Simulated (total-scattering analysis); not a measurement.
# Bcc Cr from 200 to 2770 K: peaks of G(r) and thermal motion

432 atoms of bcc Cr were heated step by step at zero pressure. The method: classical molecular dynamics, 2NN MEAM potential (Wang, Kwon, Kim and Lee, npj Comput. Mater. 9, 60 (2023)). On the left stands the X-ray G(r) at four temperatures, each an average over 5.2 ps, on the right the mean square displacement along one direction.

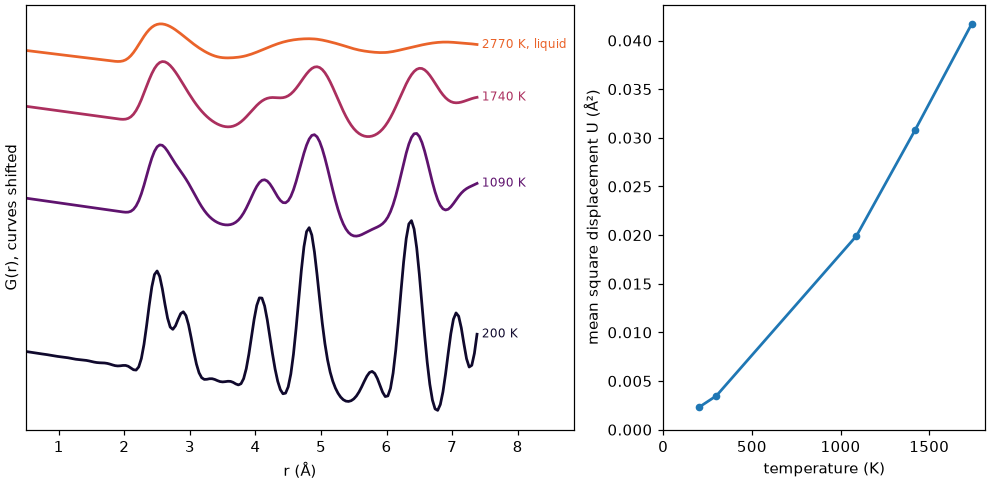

The peaks of G(r) are the distances between atoms; small ripples between them can come from the limited range of Q. Heating makes them wider and lower, since every atom swings further: U of Cr grows from 0.0023 Å² at 200 K to 0.042 Å² at 1740 K. Over that range T rises 8.7-fold and U 18.3-fold, far more than in proportion: at the highest temperature the vibrations are no longer harmonic at all. The motion is classical, so U goes to zero with the temperature; real atoms keep their zero-point motion. The crystal still holds at 1740 K, and the run at 2770 K is liquid. A periodic crystal has no surface where melting could begin and overheats, so these runs only say that the potential's melting point lies below 2770 K.

Run time: 2.7 min on 1 thread of Arm Neoverse V1, shared host (LAMMPS, dynamics of 29005 steps in all, Cr, 432 atoms).
